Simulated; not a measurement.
Single-point calculation of C2H6GaN

System: C2H6GaN, SMILES C=[C](N)[GaH2].
Method: UKS wB97M-V/ANO-RCC-VTZP.

The geometry comes from this level: PBE0-D4/def2-TZVP.

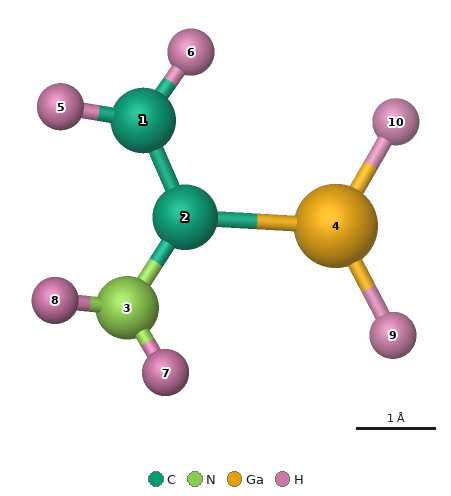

The structure (ball-and-stick view, seen at a tilt; atoms are numbered from 1 in the order of the input). Sticks mark near contacts. Bond lengths as drawn: C–C 1.34 Å, C–Ga 1.96 Å, C–H 1.08 to 1.09 Å, C–N 1.38 Å, Ga–H 1.57 Å and H–N 1.00 to 1.01 Å.

Results in brief:

```json
{"quantity": "outcome", "value": "converged"}
{"quantity": "total energy", "value": "−56553.5076 eV"}
{"quantity": "SCF solution under orbital rotations", "value": "stable"}
{"quantity": "hardware", "value": "4 threads of Arm Neoverse V1, 23 GiB of memory available, shared host"}
{"quantity": "wall time", "value": "26 s (CPU time 100 s)"}
{"quantity": "peak memory", "value": "1.3 GiB"}
```

The input:
```yaml
crystal:
  periodic: [false, false, false]
  atoms:
    - {symbol: C, position_ang: [-1.405782, -0.077479, -0.355681]}
    - {symbol: C, position_ang: [-0.080368, -0.185863, -0.155893]}
    - {symbol: N, position_ang: [0.669439, -1.256579, -0.600598]}
    - {symbol: Ga, position_ang: [0.791427, 1.313853, 0.754390]}
    - {symbol: H, position_ang: [-1.989723, -0.857554, -0.842818]}
    - {symbol: H, position_ang: [-1.941256, 0.809583, -0.044226]}
    - {symbol: H, position_ang: [1.545278, -1.432613, -0.140973]}
    - {symbol: H, position_ang: [0.172171, -2.096961, -0.855642]}
    - {symbol: H, position_ang: [2.317126, 1.218416, 1.130048]}
    - {symbol: H, position_ang: [-0.078313, 2.565198, 1.111395]}
basis:
  gaussian: {orbitals: ANO-RCC-VTZP}
magnetization: {spin_polarized: true, initial_magnetization: 0}
hamiltonian: {xc: {name: wB97M-V}}
```

Command:
```bash
dft run in.yaml --threads 4 --pin off --events-out ev --progress --plain --max-ram 10444MiB
```

Log:
```
Functional definition: wB97M-V
  name "wB97M-V"
  cite "Mardirossian & Head-Gordon, J. Chem. Phys. 144, 214110 (2016) doi:10.1063/1.4952647"
  cite "Becke, J. Chem. Phys. 107, 8554 (1997) doi:10.1063/1.475007"
  cite "Vydrov & Van Voorhis, J. Chem. Phys. 133, 244103 (2010) doi:10.1063/1.3521275"
  # Of w^i u^j: cxij and so on, Table III.
  parameter omega = 0.3/bohr
  parameter cx = 0.15
  parameter cx01 = 1.007
  parameter cx10 = 0.259
  parameter css00 = 0.443
  parameter css04 = -1.437
  parameter css10 = -4.535
  parameter css20 = -3.390
  parameter css43 = 4.278
  parameter cos00 = 1.000
  parameter cos10 = 1.358
  parameter cos20 = 2.924
  parameter cos21 = -8.812
  parameter cos60 = -1.390
  parameter cos61 = 9.142
  parameter b = 6.0
  parameter c = 0.01
  gx(w, u) = 1 - cx + cx01*u + cx10*w
  gss(w, u) = css00 + css04*u^4 + css10*w + css20*w^2 + css43*w^4*u^3
  gos(w, u) = cos00 + cos10*w + (cos20 + cos21*u)*w^2 + (cos60 + cos61*u)*w^6
  exchange = spin_sum(e_x_unif_sr(omega)*gx(b97_w, b97_u_x)) + cx*exact_x_sr(omega) + exact_x_lr(omega)
  correlation = spin_sum(e_c_pw_mod_same_spin*gss(b97_w, b97_u_same))
      + integral(e_c_pw_mod_opposite_spin*gos(b97_w_opposite, b97_u_opposite)) + vv10(b, c)
1492 factors; their error is unknown
384 factors; integrals over basis functions are off by at most 1.3e-5 eV
mean field evaluation 1: about -56547.7231 eV, gradient 3.7e1 eV
mean field evaluation 2: about -56549.1109 eV, gradient 3.6e1 eV
mean field evaluation 4: about -56553.3560 eV, gradient 1.8e0 eV
mean field evaluation 8: about -56553.3683 eV, gradient 1.6e-1 eV
mean field evaluation 16: about -56553.5075 eV, gradient 7.9e-4 eV
mean field -56553.50751469 eV, -2078.3030678205 hartree, gradient 5.4e-5 eV, S^2 0.000000; 0 other end points of the search recorded, 0 dependent functions left out
reference -56553.50759877 eV, -2078.3030709107 hartree; 28, 28 occupied and 189, 189 virtual orbitals, 1492 factors
Total energy: -56553.50759877 eV, -2078.3030709107 hartree
Relativity: scalar
```
